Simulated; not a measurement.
# The crystal structure of LaH₃O₃

LaH₃O₃ in the hexagonal space group P6₃/m; a = 6.494 Å and c = 3.790 Å. This is the relaxed structure, by PBEsol.

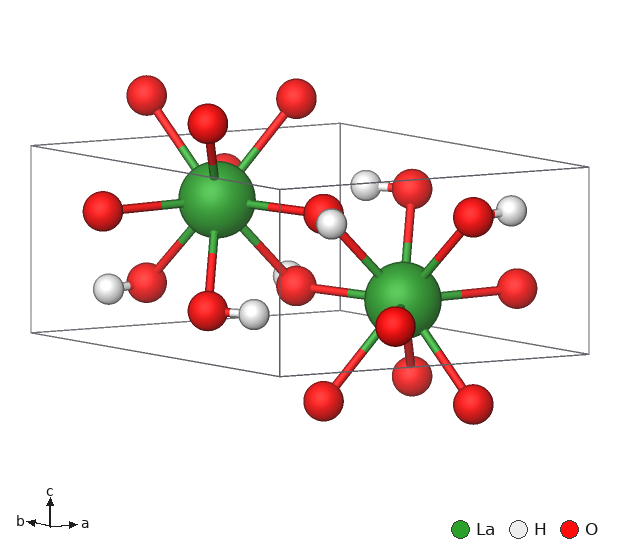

The frame is the conventional cell. Atoms beyond the cell are drawn where they complete the neighbours of those inside.

Each La has nine O neighbours, 2.53–2.56 Å away, at the corners of a distorted tricapped trigonal prism. Each H has one O neighbour, 0.98 Å away. Each O is bound to one H and three La. Taken together, the bonds run through the whole crystal in three dimensions.

With 2 formula units in a cell of 138.4 Å³ the density is 4.56 g/cm³.

Run time: 59 s on 4 threads of Arm Neoverse V1, shared host (cell relaxation, PBEsol, LaH3O3, 14 atoms, k-mesh 5×7×5, cutoff 420 eV).
